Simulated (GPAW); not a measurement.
# O K ELNES/XANES of BaYFe4O7 (I-4) from DFT

What does one-electron theory with a core hole give for the O K edge of BaYFe4O7 (I-4)?

Main program and level: GPAW 26.7.0; X-ray absorption from dipole matrix elements to empty bands, plane-wave PAW LDA.

## Step 1: Set-up

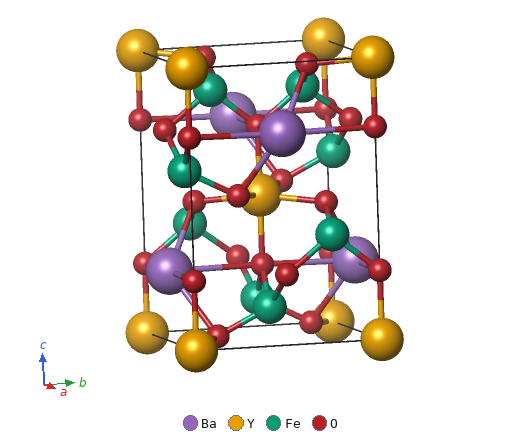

The starting structure, seen slightly off an axis (barium purple, yttrium orange, iron teal, oxygen red). This picture shows the conventional cell, with its axes. Some periodic images of atoms are drawn too.

Structure file:

```cif
data_structure
_symmetry_space_group_name_H-M 'P 1'
_symmetry_Int_Tables_number 1
_cell_length_a 6.4749
_cell_length_b 6.4749
_cell_length_c 6.4749
_cell_angle_alpha 121.456
_cell_angle_beta 121.456
_cell_angle_gamma 87.496
_cell_volume 187.53
loop_
_atom_site_label
_atom_site_type_symbol
_atom_site_fract_x
_atom_site_fract_y
_atom_site_fract_z
_atom_site_occupancy
Ba1 Ba 0.25000 0.75000 0.50000 1
Y2 Y 0.00000 0.00000 0.00000 1
Fe3 Fe 0.58933 0.86080 0.21009 1
Fe4 Fe 0.65071 0.37924 0.78991 1
Fe5 Fe 0.62076 0.41067 0.27147 1
Fe6 Fe 0.13920 0.34929 0.72853 1
O7 O 0.75000 0.25000 0.50000 1
O8 O 0.24549 0.24549 0.00000 1
O9 O 0.75451 0.75451 0.00000 1
O10 O 0.27856 0.17233 0.49915 1
O11 O 0.67318 0.77941 0.50085 1
O12 O 0.22059 0.72144 0.89377 1
O13 O 0.82767 0.32682 0.10623 1
```

## Step 2: The field without a hole

The ground state comes first: it tells whether the system has a gap, which decides how the excited electron is treated.

scf.py reads:

```python
import numpy as np
from ase import Atoms
from ase.parallel import parprint, paropen
from gpaw import GPAW, PW, FermiDirac, Mixer, MixerDif, setup_paths
from gpaw.test import gen
setup_paths.insert(0, '.')
gen('O', name='nch1s', xcname='LDA', corehole=(1, 0, 0), write_xml=True)
from gpaw.mpi import world
world.barrier()

atoms = Atoms('BaYFe4O7',
    cell=[[-3.165955, 3.165955, 4.677387],
     [3.165955, -3.165955, 4.677387],
     [3.165955, 3.165955, -4.677387]],
    scaled_positions=[[0.25, 0.75, 0.5],
     [0, 0, 0],
     [0.589328, 0.860797, 0.210088],
     [0.650709, 0.37924, 0.789912],
     [0.62076, 0.410672, 0.271469],
     [0.139203, 0.349291, 0.728531],
     [0.75, 0.25, 0.5],
     [0.245494, 0.245494, 0],
     [0.754506, 0.754506, 0],
     [0.278559, 0.172329, 0.499151],
     [0.673178, 0.779408, 0.500849],
     [0.220592, 0.721441, 0.89377],
     [0.827671, 0.326822, 0.10623]],
    magmoms=[0.0, 0.0, 4.0, 4.0, 4.0, 4.0, 0.0, 0.0, 0.0, 0.0, 0.0, 0.0, 0.0],
    pbc=True)
atoms.calc = calc = GPAW(legacy_gpaw=True, mode=PW(500), xc='LDA', setups={6: 'nch1s'},
    kpts={'size': (3, 3, 3), 'gamma': True}, occupations=FermiDirac(0.05),
    charge=0, mixer=MixerDif(0.05, 8, 50), maxiter=150,
    convergence={'density': 0.0001}, txt='scf.txt')
energy = atoms.get_potential_energy() + calc.get_reference_energy()
ef = calc.get_fermi_level()
out = dict(energy=energy, fermi=ef, forces=atoms.get_forces().tolist(), magmoms=atoms.get_magnetic_moments().tolist())
parprint(f'all-electron energy {energy:.4f} eV, Fermi level {ef:.4f} eV')
ev = np.array([[calc.get_eigenvalues(k, s) for k in range(len(calc.get_ibz_k_points()))] for s in range(calc.get_number_of_spins())])
out['homo'], out['lumo'], out['counts'] = ev[ev < ef].max(), ev[ev > ef].min(), sorted(set((ev < ef).sum((0, 2)).tolist()))
out['filled'] = (ev[:, 0] < ef).sum(1).tolist()
import json
with paropen('out.json', 'w') as f:
    json.dump(out, f)
```

Run with:

```bash
> OMP_NUM_THREADS=1 mpirun -n 4 gpaw python scf.py
```

Numbers of over 12 decimals in the logs are rounded to 6 here.

The program printed:

```text
Input parameters:
  convergence: {density: 0.0001}
  kpts: {gamma: True,
         size: (3, 3, 3)}
  maxiter: 150
  mixer: {backend: pulay,
          beta: 0.05,
          method: difference,
          nmaxold: 8,
          weight: 50}
  mode: {ecut: 500.0,
         name: pw}
  occupations: {fixmagmom: False,
                name: fermi-dirac,
                width: 0.05}
  setups: {6: nch1s}

Initialize ...

[... PAW data sets ...]

Reference energy: -465522.773936  # eV

Spin-polarized calculation.
Initial magnetic moment: 16.000000

[... convergence settings ...]
Symmetries present (total): 4
  [... symmetry matrices ...]

27 k-points: 3 x 3 x 3 Monkhorst-Pack grid
6 k-points in the irreducible part of the Brillouin zone
       k-points in crystal coordinates                weights
   0:     0.00000000    0.00000000    0.00000000          1/27
   1:     0.33333333   -0.33333333    0.00000000          4/27
   2:     0.33333333   -0.33333333    0.33333333          4/27
   3:     0.33333333    0.00000000    0.00000000          8/27
   4:     0.33333333    0.33333333   -0.33333333          2/27
   5:     0.33333333    0.33333333    0.33333333          8/27

Wave functions: Plane wave expansion
  Cutoff energy: 500.000 eV
  Number of coefficients (min, max): 4749, 4777
  Pulay-stress correction: 0.000000 eV/Ang^3 (de/decut=0.000000)
  Using FFTW library
  Wavefunction extrapolation:
    Improved wavefunction reuse through dual PAW basis

Occupation numbers: Fermi-Dirac:
  width: 0.0500  # eV

Eigensolver
   Davidson(niter=2)

Densities:
  Coarse grid: 35*35*35 grid
  Fine grid: 70*70*70 grid
  Total Charge: 0.000000

Density mixing:
  Method: difference
  Backend: pulay
  Linear mixing parameter: 0.05
  old densities: 8
  Width of damping distribution: 1.1
  Damping of long wavelength oscillations: 50

[... Hamiltonian set-up ...]
Number of atoms: 13
Number of atomic orbitals: 82
Number of bands in calculation: 71
Number of valence electrons: 95
Bands to converge: occupied

... initialized

Initializing position-dependent things.

Density initialized from atomic densities
Creating initial wave functions:
  71 bands from LCAO basis set

           O
         O
              FeO
            Fe
             O
                 Fe
           O      Ba

               O      O
           Y       Fe

Atomic positions and initial magnetic moments

Positions:
   0 Ba     3.165955    0.000000    2.338694    ( 0.0000,  0.0000,  0.0000)
   1 Y      0.000000    0.000000    0.000000    ( 0.0000,  0.0000,  0.0000)
   2 Fe     1.524588   -0.194329    5.800133    ( 0.0000,  0.0000,  4.0000)
   3 Fe     1.641367    3.360284    1.122746    ( 0.0000,  0.0000,  4.0000)
   4 Fe     0.194329    1.524588    3.554641    ( 0.0000,  0.0000,  4.0000)
   5 Fe     2.971626    1.641367   -1.122746    ( 0.0000,  0.0000,  4.0000)
   6 O      0.000000    3.165955    2.338694    ( 0.0000,  0.0000,  0.0000)
[...]
10 O      1.921985    1.249346    4.451642    ( 0.0000,  0.0000,  0.0000)
  11 O      4.415301    1.243970    0.225745    ( 0.0000,  0.0000,  0.0000)
  12 O     -1.249346    1.921985    4.903132    ( 0.0000,  0.0000,  0.0000)

Unit cell:
           periodic     x           y           z      points  spacing
  1. axis:    yes   -3.165955    3.165955    4.677387    35     0.1498
  2. axis:    yes    3.165955   -3.165955    4.677387    35     0.1498
  3. axis:    yes    3.165955    3.165955   -4.677387    35     0.1279

  Lengths:   6.474912   6.474912   6.474912
  Angles:  121.455873 121.455873  87.496325

Effective grid spacing dv^(1/3) = 0.1635

iter:   1  -116.666468                   +16.0339
iter:   2  -114.233120   -1.07  -0.94    +16.7106
iter:   3  -109.168209   -0.77  -1.00    +17.1058
iter:   4  -109.075932   -1.92  -1.33    +16.8877
iter:   5  -109.711576   -1.10  -1.33    +17.1486
iter:   6  -109.060924   -1.80  -1.47    +17.0293
iter:   7  -108.684069   -1.80  -1.89    +17.0157
iter:   8  -108.650281   -2.54  -1.98    +17.0163
iter:   9  -108.659078c  -2.76  -2.43    +17.0051
iter:  10  -108.648366c  -3.08  -2.34    +17.0095
[... 79 further cycles ...]
iter:  90  -108.647743c  -7.37  -3.98    +17.0000
iter:  91  -108.647789c  -7.65c -3.83    +17.0000
iter:  92  -108.647752c  -8.32c -3.79    +17.0000
iter:  93  -108.647797c  -8.73c -3.83    +17.0000
iter:  94  -108.648076c  -6.91  -3.80    +17.0000
iter:  95  -108.647810c  -7.14  -3.66    +17.0000
iter:  96  -108.647876c  -6.87  -3.83    +17.0000
iter:  97  -108.647600c  -6.98  -3.81    +17.0000
iter:  98  -108.647486c  -6.62  -4.06c   +17.0000
iter:  99  -108.647567c  -8.01c -4.11c   +17.0000

Converged after 99 iterations.

Dipole moment: (6.292034, -6.292034, 0.000000) |e|*Ang

Total magnetic moment: (0.000000, 0.000000, 16.999996)
Local magnetic moments:
   0 Ba ( 0.000000,  0.000000, -0.000172)
   1 Y  ( 0.000000,  0.000000,  0.050734)
   2 Fe ( 0.000000,  0.000000,  3.517892)
   3 Fe ( 0.000000,  0.000000,  3.517892)
   4 Fe ( 0.000000,  0.000000,  3.517892)
   5 Fe ( 0.000000,  0.000000,  3.517892)
   6 O  ( 0.000000,  0.000000,  0.258625)
   7 O  ( 0.000000,  0.000000,  0.176076)
   8 O  ( 0.000000,  0.000000,  0.176076)
   9 O  ( 0.000000,  0.000000,  0.167421)
  10 O  ( 0.000000,  0.000000,  0.167421)
  11 O  ( 0.000000,  0.000000,  0.167421)
  12 O  ( 0.000000,  0.000000,  0.167421)

Energy contributions relative to reference atoms: (reference = -465522.773936)

Kinetic:        +68.812404
Potential:      -67.348824
External:        +0.000000
XC:            -110.131115
Entropy (-ST):   -0.103335
Local:           +0.071636
SIC:             +0.000000
--------------------------
Free energy:   -108.699235
Extrapolated:  -108.647567

Spin contamination: 0.034228 electrons
Showing only first 2 kpts
                      Up                     Down
 Kpt  Band  Eigenvalues  Occupancy  Eigenvalues  Occupancy
  0    45      4.27823    1.00000      7.05893    0.00002
  0    46      4.37397    1.00000      7.09160    0.00001
  0    47      4.68917    1.00000      7.41546    0.00000
  0    48      4.68917    1.00000      7.41546    0.00000

  1    45      4.39638    1.00000      7.32229    0.00000
  1    46      4.65861    1.00000      7.40023    0.00000
  1    47      4.71527    1.00000      7.43073    0.00000
  1    48      4.80970    1.00000      7.54317    0.00000

Fermi level: 6.51431

No gap
No difference between direct/indirect transitions

Forces in eV/Ang:
  0 Ba    0.00000    0.00000    0.00000
  1 Y     0.00000    0.00000    0.00000
  2 Fe   -0.22976    0.24251   -0.27417
  3 Fe    0.22976   -0.24251   -0.27417
  4 Fe   -0.24251   -0.22976    0.27417
  5 Fe    0.24251    0.22976    0.27417
  6 O     0.00000    0.00000    0.00000
[...]
10 O    -0.43201   -0.06704    0.12343
 11 O    -0.06704    0.43201   -0.12343
 12 O     0.06704   -0.43201   -0.12343
Scalar-relativistic atomic LDA calculation for O (Oxygen, Z=8)
Core hole in 1s state (1s occupation: 2.0)
300 radial gridpoints.
|------------------------------------------------|
|------------------------------------------------|
[... the atom generator's iteration count ...]

Energy contributions:
-------------------------
Kinetic:      +74.266897
XC:            -7.772280
Potential:   -141.018865
-------------------------
Total:        -74.524248

state      eigenvalue         ekin         rmax
-----------------------------------------------
1s^2.0 :   -18.772897    28.821965        0.130
2s^2.0 :    -0.872866     3.204810        0.874
2p^4.0 :    -0.337925     2.553337        0.813
-----------------------------------------------
(units: Bohr and Hartree)

Generating PAW setup
Kinetic energy of the core from tauc = 57.689706
Cutoffs:
rc(s)=1.300
rc(p)=1.130
rc(d)=1.170
rc(vbar)=1.300
rc(comp)=1.260
rc(nct)=1.300

Kinetic energy of the core states: 57.643930
Charge: 0.0
Core electrons: 2.0
Valence electrons: 6.0
Pseudo-core charge: 0.000776
Shape function alpha=6.299
Pseudo-electron charge 5.666261
state    eigenvalue         norm
--------------------------------
2s(2) :    -0.872866     1.079797
*s    :     0.127134
2p(4) :    -0.337925     0.876472
*p    :     0.662075
*d    :     0.000000
--------------------------------

Diagonalizing with gridspacing h=0.050

state   all-electron     PAW
-------------------------------
2s:      -0.872866    -0.873954
2p:      -0.337925    -0.341740
*d:                    0.050276
*f:                    0.077289
-------------------------------
all-electron energy -465631.4215 eV, Fermi level 6.5143 eV
```

Run time: 3.4 min. Hardware: 4 MPI ranks of Arm Neoverse V2, shared host; peak memory 0.34 GiB.

The mesh shows no gap, so the system is treated as a metal and the core electron is put at the Fermi level (neutral cell).

Site moments (μB): 0.00, 0.05, 3.52, 3.52, 3.52, 3.52, 0.26, 0.18, 0.18, 0.17, 0.17, 0.17, 0.17.

## Step 3: Reference energy of the cell

The photon energy needs a difference of total energies, so the cell and mesh of the coming hole run are first run without a hole.

This run holds the same structure in another cell (a 6.475 → 6.332 Å, b 6.475 → 6.332 Å, α 121.5 → 119.3°, β 121.5 → 60.7°, γ 87.5 → 90.0°).

scf.py reads:

```python
import numpy as np
from ase import Atoms
from ase.parallel import parprint, paropen
from gpaw import GPAW, PW, FermiDirac, Mixer, MixerDif, setup_paths
from gpaw.test import gen
setup_paths.insert(0, '.')
gen('O', name='nch1s', xcname='LDA', corehole=(1, 0, 0), write_xml=True)
from gpaw.mpi import world
world.barrier()

atoms = Atoms('BaYFe4O7',
    cell=[[0, -6.33191, 0],
     [-6.33191, 0, 0],
     [3.165955, -3.165955, -4.677387]],
    scaled_positions=[[0.25, 0.25, 0.5],
     [0, 0, 0],
     [0.650709, 0.139203, 0.759963],
     [0.589328, 0.62076, 0.759963],
     [0.139203, 0.589328, 0.240037],
     [0.62076, 0.650709, 0.240037],
     [0.75, 0.75, 0.5],
     [0.245494, 0.754506, 0.509012],
     [0.754506, 0.245494, 0.490988],
     [0.673178, 0.827671, 0.048263],
     [0.278559, 0.220592, 0.048263],
     [0.827671, 0.278559, 0.951737],
     [0.220592, 0.673178, 0.951737]],
    magmoms=[0.0, 0.0, 4.0, 4.0, 4.0, 4.0, 0.0, 0.0, 0.0, 0.0, 0.0, 0.0, 0.0],
    pbc=True)
atoms.calc = calc = GPAW(legacy_gpaw=True, mode=PW(500), xc='LDA', setups={6: 'nch1s'},
    kpts={'size': (4, 4, 4), 'gamma': True}, occupations=FermiDirac(0.1),
    charge=0, mixer=MixerDif(0.05, 8, 50), maxiter=150,
    convergence={'density': 0.0001}, txt='scf.txt')
energy = atoms.get_potential_energy() + calc.get_reference_energy()
ef = calc.get_fermi_level()
out = dict(energy=energy, fermi=ef, forces=atoms.get_forces().tolist(), magmoms=atoms.get_magnetic_moments().tolist())
parprint(f'all-electron energy {energy:.4f} eV, Fermi level {ef:.4f} eV')
ev = np.array([[calc.get_eigenvalues(k, s) for k in range(len(calc.get_ibz_k_points()))] for s in range(calc.get_number_of_spins())])
out['homo'], out['lumo'], out['counts'] = ev[ev < ef].max(), ev[ev > ef].min(), sorted(set((ev < ef).sum((0, 2)).tolist()))
out['filled'] = (ev[:, 0] < ef).sum(1).tolist()
import json
with paropen('out.json', 'w') as f:
    json.dump(out, f)
```

The program printed:

```text
Input parameters:
  convergence: {density: 0.0001}
  kpts: {gamma: True,
         size: (4, 4, 4)}
  maxiter: 150
  mixer: {backend: pulay,
          beta: 0.05,
          method: difference,
          nmaxold: 8,
          weight: 50}
  mode: {ecut: 500.0,
         name: pw}
  occupations: {fixmagmom: False,
                name: fermi-dirac,
                width: 0.1}
  setups: {6: nch1s}

Initialize ...

[...]
2s(2) :    -0.872866     1.079797
*s    :     0.127134
2p(4) :    -0.337925     0.876472
*p    :     0.662075
*d    :     0.000000
--------------------------------

Diagonalizing with gridspacing h=0.050

state   all-electron     PAW
-------------------------------
2s:      -0.872866    -0.873954
2p:      -0.337925    -0.341740
*d:                    0.050276
*f:                    0.077289
-------------------------------
all-electron energy -465631.4641 eV, Fermi level 6.5043 eV
[key lines of the parts left out:]
Converged after 37 iterations.
Dipole moment: (6.292259, 6.292259, 0.000000) |e|*Ang
Free energy:   -108.842993
Fermi level: 6.50433
```

Elapsed: 3.1 min, on 4 MPI ranks; peak memory 0.49 GiB.

Reference energy: -465631.464 eV with the cores included.

[end of part 1 of 2]

[Banner, clock and machine lines of the logs are left out without a mark of their own.]

[Logs are printed without paths, hosts, clocks, repeated set-up lines and the standing remarks that a program may print on its own settings, such as how far it seeks lower states.]

[Hosts, paths, dates, database ids (printed as entryN), source tags and the programs' standing remarks are cut or masked in the printed files.]

[Lists of maxima count a maximum above −3 eV only where it reaches 4 % of the highest in the window and stands out from its surroundings by 2 % of it (1.5 % where it reaches 55 %); shoulders and weaker maxima are passed over, and of the rest the first, up to two pre-edge ones and the few strongest are named.]
